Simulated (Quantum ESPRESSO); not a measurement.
# How the atoms of BaH₂ vibrate

BaH₂ (space group P6₃/mmc, No. 194); a = 4.358 Å and c = 5.719 Å. The arrows show how the atoms move in two of the vibrations at the zone centre; half a period later all arrows turn round. Modes computed with LDA in Quantum ESPRESSO by linear response, at the computed lattice constants.

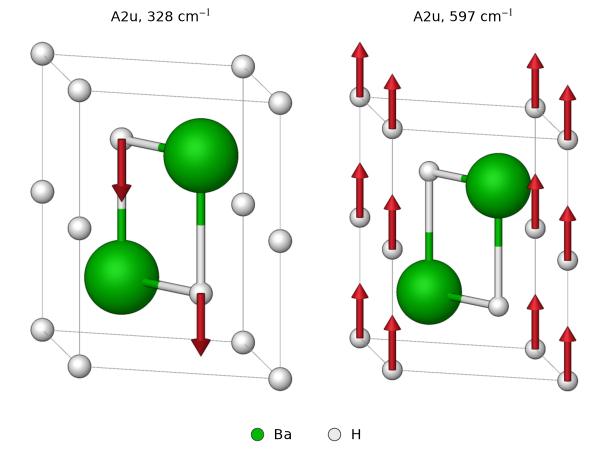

The A2u mode at 328 cm⁻¹: the Ba atoms stay at rest and the H atoms move. The A2u mode at 597 cm⁻¹: only H atoms move.

Wall times in the study that this comes from, which may hold more runs than are used here (LDA, BaH2, 6 atoms, k-mesh 6×6×4, cutoff 62 Ry), all on 4 MPI ranks of Arm Neoverse V1, shared host:

| program | run | wall time |
| --- | --- | --- |
| Quantum ESPRESSO's pw.x | SCF | 10 s |
| Quantum ESPRESSO's ph.x | phonons by linear response | 6.1 min |

Each time is that of one step. Some steps read the files of earlier runs, which need not all be listed here.

[This study's Quantum ESPRESSO runs used version 7.5.]
